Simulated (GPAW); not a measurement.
# Nb: near-edge structure at the L₃ edge

Nb, cubic, space group Fm3̄m (No. 225), a = 4.230 Å. Nearest to the absorbing atom are 12 Nb at 2.99 Å. GPAW gave the spectrum, with PBE and dipole transitions into the empty bands. One of the 13 atoms of the repeated cell carries a core hole, and the excited electron sits in the lowest empty state. The lines are broadened by a Gaussian of 1.66 eV full width that widens to 3.5 eV at 25 eV.

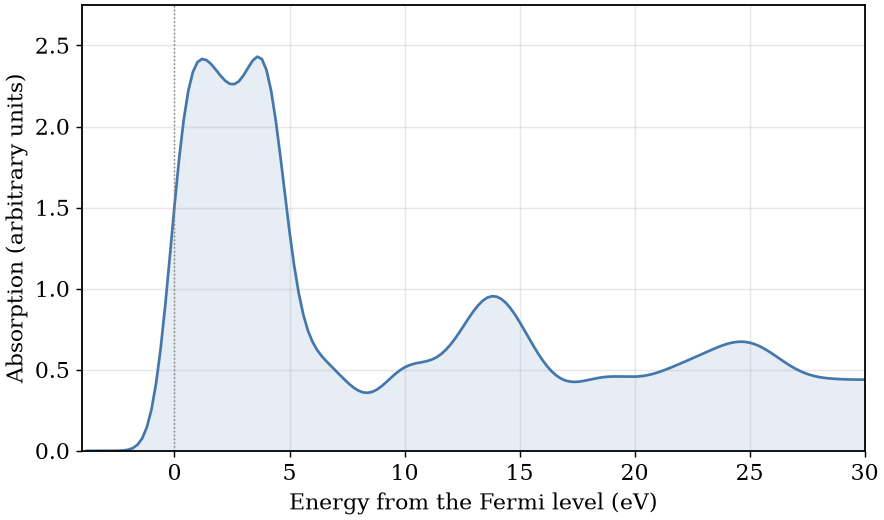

An L₃ edge shows transitions from the 2p level into empty d and, weakly, s states on the absorbing atom. The highest maxima, equal to within 3 %, lie 1.2 and 3.6 eV above the Fermi level; further maxima stand at 13.9 eV and 24.6 eV. The L₂ edge, which follows at higher energy, isn't included. With holes 6.7 Å apart the shape may not be converged with the size of the cell. Part of the fall towards the end of the range may be lost weight, since the method's partial waves grow incomplete there. Nb normally takes another structure (Im3̄m).

The underlying crystal structure is not the ambient form of Nb, or its cell was measured under non-ambient conditions.

Values given without a source come from calculations.

Run times and hardware (GPAW, PBE, Nb, cutoff 430 eV), all on 4 MPI ranks of Arm Neoverse V2, shared host:

| run | atoms | k-mesh | spectrum's k-mesh | empty bands | core hole | wall time |
| --- | --- | --- | --- | --- | --- | --- |
| SCF | 1 | 10×10×10 | – | – | – | 4 s |
| core-level spectrum | 13 | 4×4×4 | 5×5×5 | 214 | XCH | 6.1 min |
